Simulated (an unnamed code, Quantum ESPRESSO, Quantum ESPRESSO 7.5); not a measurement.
**Charging Li(110), 5 layers**

Aim: potential against charge for Li(110), 5 layers facing a metal electrode, and the capacitance that follows.

Calculated with Quantum ESPRESSO 7.5; plane-wave DFT, PBE, GBRV ultrasoft pseudopotentials (geometry by the unnamed code with PAW datasets; geometry under PBE).

**What experiment says.**

“Anisotropic work function of elemental crystals” (2019, arxiv:1902.07811) quotes from earlier work for Li (polycrystalline sample, no single face): work function, loosely compared (polycrystalline sample, no single face) 2.93 eV.

### Step 1. Starting point

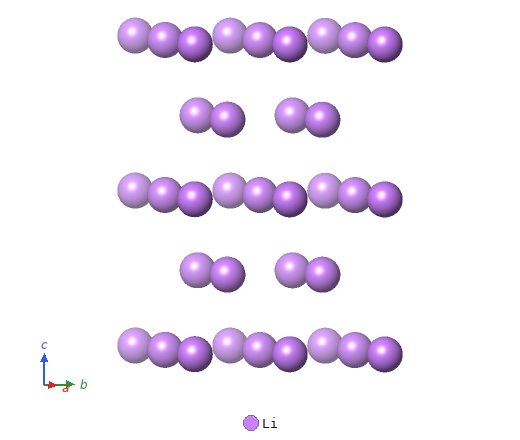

The cell as given, from the side, with the c axis up (lithium purple). 2×2×1 cells are drawn. Some periodic images of atoms are drawn too.

The cell holds 5 atoms: 5 Li. Its edges and angles: a = 3.022 Å, b = 3.022 Å, c = 24.871 Å, α = 90.0°, β = 90.0°, γ = 70.5°. It derives from Li. Vacuum lies along c.

### Step 2. Relaxation with the unnamed code

The geometry comes first, from a plane-wave PAW code, so that the later runs on this slab share one structure.

input.yaml

```yaml
crystal:
  lattice:
    - [2.4678026663, -1.745, 0.0]
    - [2.4678026663, 1.745, 0.0]
    - [0.0, 0.0, 24.8712106654]
  atoms:
    - { symbol: Li, position: [0.0, 0.0, 0.3015534749] }
    - { symbol: Li, position: [0.5, 0.5, 0.4007767374] }
    - { symbol: Li, position: [0.0, 0.0, 0.5] }
    - { symbol: Li, position: [0.5, 0.5, 0.5992232626] }
    - { symbol: Li, position: [0.0, 0.0, 0.6984465251] }
kpoints:
  mp_grid: { grid: [8, 8, 1] }
hamiltonian:
  xc: pbe
scf:
  occupations: { method: fermi_dirac, width: 0.1 }
  convergence: { dr2_threshold: 1.0e-08 }
efield:
  axis: 3
  dipole_correction: true
  ramp_position: 0.97
  ramp_width: 0.04
relax:
  f_tol: 0.01
  constraints: [{ sites: [0, 1, 2] }]
output:
  write_potential: true
  write_density: true
  volumetric_format: npy
```

On the command line:

```bash
$ dft run input.yaml --threads 2 --pin off --max-ram 4096MiB --backend cpu --events-out ev --progress --plain --runs-dir out
```

Numbers of over 12 decimals in the logs are rounded to 6 here.

Output:

```text
Engine: dft, aarch64-unknown-linux-gnu
Pseudopotentials: kind: paw
Pseudopotential: Li, paw, valence charge 3, recommended cutoff 420 eV (normal), Li.paw
Functional definition: PBE
  parameter kappa = 0.804
  parameter beta = 0.066725
  exchange = pbe_x(kappa = kappa, mu = beta*pi^2/3)
  correlation = pbe_c(beta = beta)
Crystal: 5 atoms, lattice volume = 214.207 Å³
Basis set: ecut = 420 eV, 4139 PW (Γ), exchange–correlation on 48×48×360 points (8 copies of the dense FFT grid, shifted against one another)
Bands: 13, of which v1, the nominal top of the filled ones, is band 8 counted from 1 (7 counted from 0)
Symmetry: 4 space group operations
k-points: 21 of 64
Non-local potential: Li, projectors of the file, l = 0: 3, l = 1: 2, l = 2: 1
PAW form: soft (Blöchl's): semilocal exchange-correlation on the pseudo side does not see the compensation charge
PAW one-centre angular grid: Li, 110 points (default); XC on 64 Gauss nodes
Initial density: superposition of atomic densities (neutral atoms: chi_scale 0, normalization atom), corrected by the library's trained network
Initial wavefunctions: pseudopotential atomic-orbital guess
Functional: x = pbe(κ = 0.804, μ = 0.219515), c = pbe(β = 0.066725)
SCF iter   1: F=—  HF=-1022.932626 eV  |F-HF|=—  |Δ(HF+E_count)|=         —  Δρ=3.96e-4  dr2=1.92e-3  ethr=1.77e-3  p=-0.001 e·Å  D=-6.48e-4 V/Å  ΔV_dip=0.02 eV  dr2_dipole=3.58e-4  V_vac-E_F(+/−)=3.21/3.19 eV  ⟨swp⟩=6.1  Hψ=1695  notcnv=0
efield: sawtooth ramp at fractional position 0.9700 (set: `efield.ramp_position`, or a place that a band, a saddle search or an elastic batch's reference lends), width 0.0400; the density the first Hamiltonian is built on has a dipole p = -0.001 e·Å; the dipole correction subtracts the counter field D = -6.48e-4 V/Å, which shifts the + side's vacuum level by +0.02 eV against the − side's; the planar-averaged density in the ramp window peaks in size at 4.9e-5 e/Å³
preconditioner: auto → LDOS  [metal: Δε(μ)=0.022 eV  Ē_g=3.628 eV  σ=0.100 eV  W_gap=0.06  n_scr=12 (ndim 8)  ℏωp=5.7 eV  f_vac=0.415  D(μ)=2.87/eV (n_scr^D=12)  β→1.0]
SCF iter   2: F=—  HF=-1022.932182 eV  |F-HF|=—  |Δ(HF+E_count)|=   4.44e-4  Δρ=1.21e-4  dr2=1.87e-4  ethr=1.28e-5  p=-0.000 e·Å  D=-7.82e-5 V/Å  ΔV_dip=0.00 eV  dr2_dipole=8.07e-8  V_vac-E_F(+/−)=3.26/3.25 eV  ⟨swp⟩=1.5  Hψ=482  notcnv=0
SCF iter   3: F=—  HF=-1022.932218 eV  |F-HF|=—  |Δ(HF+E_count)|=   3.62e-5  Δρ=4.19e-5  dr2=2.21e-5  ethr=1.24e-6  p=-0.000 e·Å  D=-2.82e-5 V/Å  ΔV_dip=0.00 eV  dr2_dipole=4.85e-8  V_vac-E_F(+/−)=3.27/3.27 eV  ⟨swp⟩=1.3  Hψ=282  notcnv=0
SCF iter   4: F=—  HF=-1022.932241 eV  |F-HF|=—  |Δ(HF+E_count)|=   2.28e-5  Δρ=1.14e-5  dr2=1.43e-6  ethr=1.47e-7  p=0.000 e·Å  D=2.21e-6 V/Å  ΔV_dip=-0.00 eV  dr2_dipole=2.94e-9  V_vac-E_F(+/−)=3.28/3.28 eV  ⟨swp⟩=1.8  Hψ=324  notcnv=0
SCF iter   5: F=—  HF=-1022.932237 eV  |F-HF|=—  |Δ(HF+E_count)|=   3.92e-6  Δρ=3.22e-6  dr2=8.92e-8  ethr=9.56e-9  p=0.000 e·Å  D=8.84e-6 V/Å  ΔV_dip=-0.00 eV  dr2_dipole=1.68e-13  V_vac-E_F(+/−)=3.28/3.28 eV  ⟨swp⟩=1.8  Hψ=324  notcnv=0
SCF iter   6: F=-1022.932237 eV  HF=-1022.932237 eV  |F-HF|=2.47e-9  |Δ(HF+E_count)|=   5.13e-8  Δρ=5.18e-7  dr2=1.59e-9  ethr=6.67e-11  p=0.000 e·Å  D=1.04e-5 V/Å  ΔV_dip=-0.00 eV  dr2_dipole=3.93e-11  V_vac-E_F(+/−)=3.29/3.29 eV  ⟨swp⟩=7.2  Hψ=1230  notcnv=0
SCF 1 converged in 6 iterations: F = -1022.932237 eV  dr2 = 1.59e-9
  greatest PAW one-centre occupation: 1.000 electrons in one spin orbital (limit 2), on the Li atom at site 4 (counted from 0), in its partial waves of l = 0
relax step   1: F+E_penalty+E_count = -1022.93223693 eV  Δ(F+E_penalty+E_count) = +0.000e0 eV  max|allowed force component| = 9.135e-2 eV/Å  Δτ_max = 0.0000 Å  (6 SCF iters, accepted)
Initial density: handed on by an earlier stage of this run
Initial wavefunctions: those handed on with the density
iter 1 solved again at ethr=9.47e-4 eV; its pass at ethr=3.10e-3 eV (dr2=1.42e-1 eV) is discarded
SCF iter   1: F=—  HF=-1022.950561 eV  |F-HF|=—  |Δ(HF+E_count)|=         —  Δρ=1.73e-3  dr2=1.32e-1  ethr=9.47e-4  p=0.000 e·Å  D=9.87e-6 V/Å  ΔV_dip=-0.00 eV  dr2_dipole=2.46e-3  V_vac-E_F(+/−)=3.31/3.31 eV  ⟨swp⟩=1.0  Hψ=1461  notcnv=0
efield: sawtooth ramp at fractional position 0.9700 (set: `efield.ramp_position`, or a place that a band, a saddle search or an elastic batch's reference lends), width 0.0400; the density the first Hamiltonian is built on has a dipole p = 0.000 e·Å; the dipole correction subtracts the counter field D = 9.87e-6 V/Å, which shifts the + side's vacuum level by -0.00 eV against the − side's; the planar-averaged density in the ramp window peaks in size at 4.5e-6 e/Å³
preconditioner: auto → LDOS  [metal: Δε(μ)=0.049 eV  Ē_g=3.681 eV  σ=0.100 eV  W_gap=0.12  n_scr=12 (ndim 8)  ℏωp=5.7 eV  f_vac=0.420  D(μ)=2.81/eV (n_scr^D=12)  β→1.0]
SCF iter   2: F=—  HF=-1022.939286 eV  |F-HF|=—  |Δ(HF+E_count)|=   1.13e-2  Δρ=5.98e-4  dr2=2.28e-3  ethr=8.79e-4  p=0.005 e·Å  D=4.02e-3 V/Å  ΔV_dip=-0.10 eV  dr2_dipole=4.66e-5  V_vac-E_F(+/−)=3.18/3.28 eV  ⟨swp⟩=1.9  Hψ=310  notcnv=0
SCF iter   3: F=—  HF=-1022.940142 eV  |F-HF|=—  |Δ(HF+E_count)|=   8.56e-4  Δρ=1.34e-4  dr2=2.51e-4  ethr=1.52e-5  p=0.003 e·Å  D=2.70e-3 V/Å  ΔV_dip=-0.07 eV  dr2_dipole=3.04e-5  V_vac-E_F(+/−)=3.21/3.28 eV  ⟨swp⟩=1.7  Hψ=358  notcnv=0
SCF iter   4: F=—  HF=-1022.940150 eV  |F-HF|=—  |Δ(HF+E_count)|=   8.23e-6  Δρ=3.21e-5  dr2=9.01e-6  ethr=1.67e-6  p=0.003 e·Å  D=2.48e-3 V/Å  ΔV_dip=-0.06 eV  dr2_dipole=2.49e-7  V_vac-E_F(+/−)=3.22/3.28 eV  ⟨swp⟩=1.0  Hψ=280  notcnv=0
SCF iter   5: F=—  HF=-1022.940160 eV  |F-HF|=—  |Δ(HF+E_count)|=   9.27e-6  Δρ=6.35e-6  dr2=3.54e-7  ethr=6.01e-8  p=0.003 e·Å  D=2.34e-3 V/Å  ΔV_dip=-0.06 eV  dr2_dipole=3.47e-9  V_vac-E_F(+/−)=3.22/3.28 eV  ⟨swp⟩=1.4  Hψ=297  notcnv=0
SCF iter   6: F=—  HF=-1022.940160 eV  |F-HF|=—  |Δ(HF+E_count)|=   6.69e-8  Δρ=1.68e-6  dr2=3.53e-8  ethr=2.36e-9  p=0.003 e·Å  D=2.28e-3 V/Å  ΔV_dip=-0.06 eV  dr2_dipole=1.35e-9  V_vac-E_F(+/−)=3.22/3.28 eV  ⟨swp⟩=1.8  Hψ=305  notcnv=0
SCF iter   7: F=-1022.940160 eV  HF=-1022.940160 eV  |F-HF|=6.64e-10  |Δ(HF+E_count)|=   4.02e-9  Δρ=4.16e-7  dr2=1.88e-9  ethr=6.67e-11  p=0.003 e·Å  D=2.26e-3 V/Å  ΔV_dip=-0.06 eV  dr2_dipole=3.12e-10  V_vac-E_F(+/−)=3.23/3.28 eV  ⟨swp⟩=6.8  Hψ=1205  notcnv=0
SCF 2 converged in 7 iterations: F = -1022.940160 eV  dr2 = 1.88e-9
relax step   2: F+E_penalty+E_count = -1022.94015960 eV  Δ(F+E_penalty+E_count) = -7.923e-3 eV  max|allowed force component| = 1.788e-2 eV/Å  Δτ_max = 0.1607 Å  (7 SCF iters, accepted)
SCF iter   1: F=—  HF=-1022.942507 eV  |F-HF|=—  |Δ(HF+E_count)|=         —  Δρ=7.84e-4  dr2=3.41e-2  ethr=1.70e-3  p=0.003 e·Å  D=2.26e-3 V/Å  ΔV_dip=-0.06 eV  dr2_dipole=3.96e-3  V_vac-E_F(+/−)=3.24/3.29 eV  ⟨swp⟩=2.4  Hψ=810  notcnv=0
efield: sawtooth ramp at fractional position 0.9700 (set: `efield.ramp_position`, or a place that a band, a saddle search or an elastic batch's reference lends), width 0.0400; the density the first Hamiltonian is built on has a dipole p = 0.003 e·Å; the dipole correction subtracts the counter field D = 2.26e-3 V/Å, which shifts the + side's vacuum level by -0.06 eV against the − side's; the planar-averaged density in the ramp window peaks in size at 4.1e-6 e/Å³
preconditioner: auto → LDOS  [metal: Δε(μ)=0.037 eV  Ē_g=3.669 eV  σ=0.100 eV  W_gap=0.09  n_scr=12 (ndim 8)  ℏωp=5.7 eV  f_vac=0.421  D(μ)=2.85/eV (n_scr^D=12)  β→1.0]
SCF iter   2: F=—  HF=-1022.940615 eV  |F-HF|=—  |Δ(HF+E_count)|=   1.89e-3  Δρ=2.85e-4  dr2=3.94e-3  ethr=2.27e-4  p=0.005 e·Å  D=4.40e-3 V/Å  ΔV_dip=-0.11 eV  dr2_dipole=2.72e-3  V_vac-E_F(+/−)=3.17/3.28 eV  ⟨swp⟩=1.2  Hψ=445  notcnv=0
SCF iter   3: F=—  HF=-1022.940629 eV  |F-HF|=—  |Δ(HF+E_count)|=   1.45e-5  Δρ=8.05e-5  dr2=2.69e-4  ethr=2.62e-5  p=0.004 e·Å  D=3.30e-3 V/Å  ΔV_dip=-0.08 eV  dr2_dipole=1.56e-4  V_vac-E_F(+/−)=3.20/3.28 eV  ⟨swp⟩=1.1  Hψ=275  notcnv=0
SCF iter   4: F=—  HF=-1022.940628 eV  |F-HF|=—  |Δ(HF+E_count)|=   1.23e-6  Δρ=1.68e-5  dr2=2.16e-5  ethr=1.79e-6  p=0.003 e·Å  D=2.81e-3 V/Å  ΔV_dip=-0.07 eV  dr2_dipole=1.17e-5  V_vac-E_F(+/−)=3.21/3.28 eV  ⟨swp⟩=1.0  Hψ=272  notcnv=0
SCF iter   5: F=—  HF=-1022.940640 eV  |F-HF|=—  |Δ(HF+E_count)|=   1.16e-5  Δρ=6.20e-6  dr2=8.84e-7  ethr=1.44e-7  p=0.003 e·Å  D=2.77e-3 V/Å  ΔV_dip=-0.07 eV  dr2_dipole=3.23e-7  V_vac-E_F(+/−)=3.21/3.28 eV  ⟨swp⟩=1.1  Hψ=275  notcnv=0
SCF iter   6: F=—  HF=-1022.940636 eV  |F-HF|=—  |Δ(HF+E_count)|=   3.87e-6  Δρ=1.22e-6  dr2=2.48e-8  ethr=5.89e-9  p=0.003 e·Å  D=2.72e-3 V/Å  ΔV_dip=-0.07 eV  dr2_dipole=4.14e-12  V_vac-E_F(+/−)=3.21/3.28 eV  ⟨swp⟩=1.6  Hψ=299  notcnv=0
SCF iter   7: F=-1022.940636 eV  HF=-1022.940636 eV  |F-HF|=1.79e-9  |Δ(HF+E_count)|=   3.66e-9  Δρ=3.74e-7  dr2=2.78e-9  ethr=6.67e-11  p=0.003 e·Å  D=2.70e-3 V/Å  ΔV_dip=-0.07 eV  dr2_dipole=1.70e-9  V_vac-E_F(+/−)=3.21/3.28 eV  ⟨swp⟩=6.8  Hψ=1160  notcnv=0
SCF 3 converged in 7 iterations: F = -1022.940636 eV  dr2 = 2.78e-9
relax step   3: F+E_penalty+E_count = -1022.94063578 eV  Δ(F+E_penalty+E_count) = -4.762e-4 eV  max|allowed force component| = 3.648e-3 eV/Å  Δτ_max = 0.0634 Å  (7 SCF iters, accepted)
NSCF: frozen V_eff on 21 k-points
the band table was solved once a step of the walk had ended and its energy, with any forces and stress, was formed, with the checks that follow a solve (2203 applications of the Hamiltonian). They found nothing against the state; the energy, forces and stress were not computed again (output.eigenvalues in the input reference)
WARN: The output density's exchange-correlation potential varies sharply where the density is thin. Do not read a vacuum level from v_tot or v_xc, or from such a field of the output density. On a cell that repeats whose density bears no net charge and no dipole along the vacuum's axis use v_es (v_loc + v_h of the components); under efield.dipole_correction with no amplitude use v_es + v_field, which holds any externa [...]
SCF converged after 7 iterations
Free energy (F): -1022.940636 eV
Harris-Foulkes:  -1022.940636 eV  (|F-HF|=1.79e-9)
Internal energy: -1022.847969 eV  (E = F + TS)
E sigma→0 (E₀):  -1022.894302 eV
Entropy (-TS):   -0.092667 eV (-18.533 meV/atom)
Fermi energy:    -1.090917 eV
Dipole field:    D = 0.002642 V/Å  (p = 0.003127 e·Å, saw-weighted, corrected)
Work function:   Φ+ = 3.2140 eV   Φ− = 3.2797 eV
Levels:          The Fermi level and band energies are counted from a zero that moves with the ramp; work functions are not
--- Per-component energies (eV) ---
  E_band       = -490.330829
  E_kinetic    = 104.967786
  E_local      = -3322.762406  (includes V_loc(G=0)·N_el)
  E_nonlocal   = -166.317382
  E_hartree    = 1510.293794
  E_xc         = -49.483372
  E_vxc        = -63.667046  (∫ρ·V_xc dr)
  E_paw        = -105.010256  (= ΣΔE_a)
  E_vpaw       = -63.133769  (= ΣTr[D̂ρ^β])
  E_aug_tail   = 0.000068  (compensation charges beyond the density's cutoff)
  E_efield     = 0.000004  (sawtooth field / dipole correction)
  E_vefield    = -0.007505  (∫n·V_field dr)
  E_ewald      = 1005.463794
  E_smearing   = -0.092667  (= −TS)
  E_closure    = 0.000000  (closes the sum)
  Σ components = -1022.940636   (vs F -1022.940636, Δ=0.00e0)
--- Forces (eV/Å), atoms counted from 1 ---
  atom   1  Li     0.00000000     0.00000000     0.09230501
  atom   2  Li     0.00000000     0.00000000    -0.05404375
  atom   3  Li     0.00000000     0.00000000    -0.04233539
  atom   4  Li     0.00000000     0.00000000     0.00364757
  atom   5  Li     0.00000000     0.00000000     0.00043541
  max |Σ_I F_I| component: 8.84e-6 eV/Å
--- Band table (eV; the first three rows and the last of 21) ---
  k-point 0: bands = [... 4 lower, -47.6023, -4.5071, -4.1208, -3.3770, -2.3678, -1.3046, -0.7368, 1.6631, ... 1 higher]
  k-point 1: bands = [... 4 lower, -47.6012, -4.2899, -3.9034, -3.1576, -2.1410, -1.0525, -0.4522, 1.9128, ... 1 higher]
  k-point 2: bands = [... 4 lower, -47.5986, -3.6382, -3.2551, -2.5122, -1.4897, -0.3393, 0.3993, 2.4276, ... 1 higher]
  k-point 20: bands = [... 4 lower, -47.5890, -0.7588, -0.2970, 0.6009, 1.8591, 2.0480, 2.2730, 2.7599, ... 1 higher]
--- Relaxed structure (3 steps of the walk, 3 accepted, 0 SCFs on fresh bases) ---
  F+E_penalty+E_count = -1022.94063578 eV   max|allowed force component| = 3.648e-3 eV/Å
  atoms:
    - { symbol: Li, position: [0.0, 0.0, 0.301553] }
    - { symbol: Li, position: [0.5, 0.5, 0.400777] }
    - { symbol: Li, position: [0.0, 0.0, 0.500000] }
    - { symbol: Li, position: [0.5, 0.5, 0.596346] }
    - { symbol: Li, position: [0.0, 0.0, 0.689436] }
```

Elapsed: 5.4 s, on 2 threads of Arm Neoverse V2, shared host; peak memory 0.37 GiB.

Step by step:

```csv
step,energy less that of the first step (eV),largest force component (eV/Å)
1,0.0000,0.0913
2,-0.0079,0.0179
3,-0.0084,0.0036
```

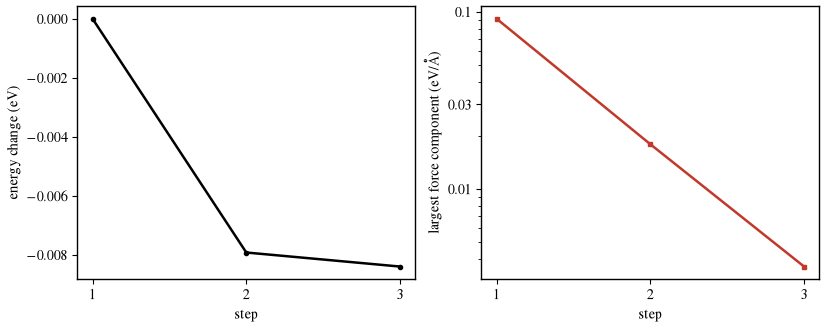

Energy and largest force along the relaxation.

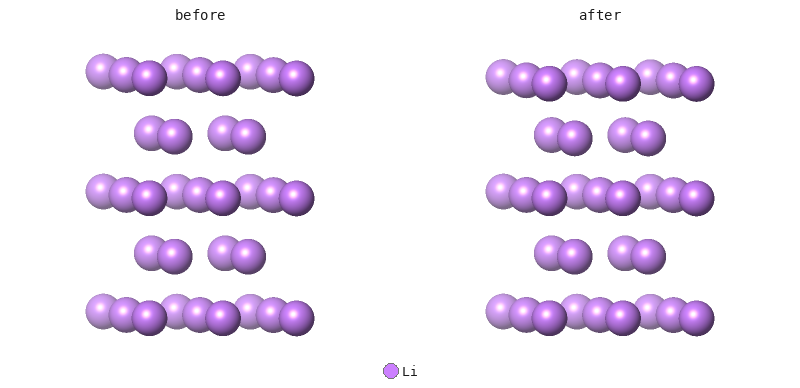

Before and after, at one scale.

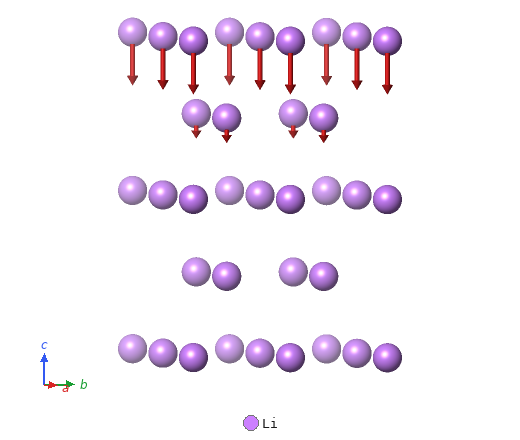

Displacements in the relaxation, exaggerated; the longest in the cell stands for 0.22 Å. 2×2×1 cells are drawn. Some periodic images of atoms are drawn too.

The atoms that moved most (Å):

```csv
atom,dx,dy,dz,length
Li5,0.000,0.000,-0.224,0.224
Li4,0.000,0.000,-0.072,0.072
```

The relaxation lowers the energy by 2 meV an atom. Held were the atoms numbered 1, 2 and 3; the forces quoted are those on the free ones.

Numbers from this step:

| Quantity | Value |
| --- | --- |
| free energy | -1022.9406 eV |
| energy at zero smearing | -1022.8943 eV |
| smearing term TS | 0.09267 eV |
| Fermi energy | -1.091 eV |
| symmetry operations | 4 |
| work function of the upper face | 3.214 eV |
| work function of the lower face | 3.280 eV |
| dipole along the normal | 0.003127 e·Å |

(Part 1 of 5 ends here.)

[Logs are printed without paths, hosts, clocks, repeated set-up lines and the standing remarks that a program may print on its own settings, such as how far it seeks lower states.]

[Hosts, paths, dates, database ids (printed as entryN), source tags and the programs' standing remarks are cut or masked in the printed files.]

[Maps of the electrostatic potential energy from the unnamed code leave out the sawtooth potential of an applied field or a dipole correction, so their vacuum need not be flat; planar profiles and work functions include it.]
